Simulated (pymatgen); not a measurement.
# What a change of the lattice constants does to the lines of Cr₂BP₃O₁₂

Cr₂BP₃O₁₂ in the hexagonal space group P6₃/m, a = 8.086 Å and c = 7.528 Å (computed by DFT). Kinematic patterns for Cu Kα radiation (1.5418 Å), computed for this cell and for copies with all axes scaled by −2.0 % and +2.0 %.

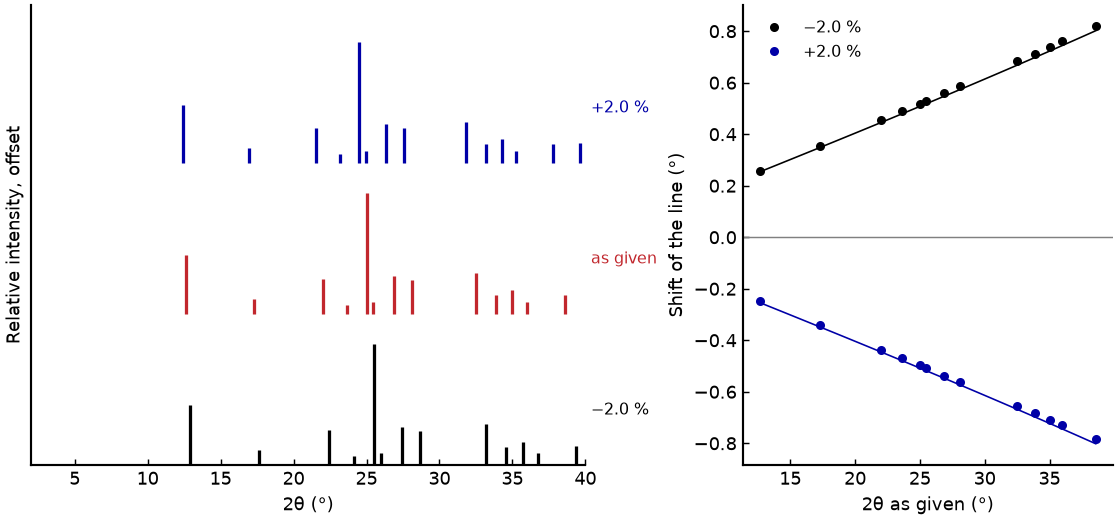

When every axis shrinks by 2.0 %, (100) at 12.64° moves by 0.26° and (300) at 38.57° by 0.82°. Differentiating Bragg's law gives Δ(2θ) = −2 tan θ · Δd/d (the curves on the right), so the same strain shifts lines at high angles most. That's why lattice constants are best taken from them. Whether Cr₂BP₃O₁₂ takes this structure at room conditions isn't tested here.

Measured cost of the runs behind these results (pymatgen, X-ray powder pattern, Cr2BP3O12): 3 runs, 3.4 to 5.6 s each, on 1 thread of Arm Neoverse N1, shared host.
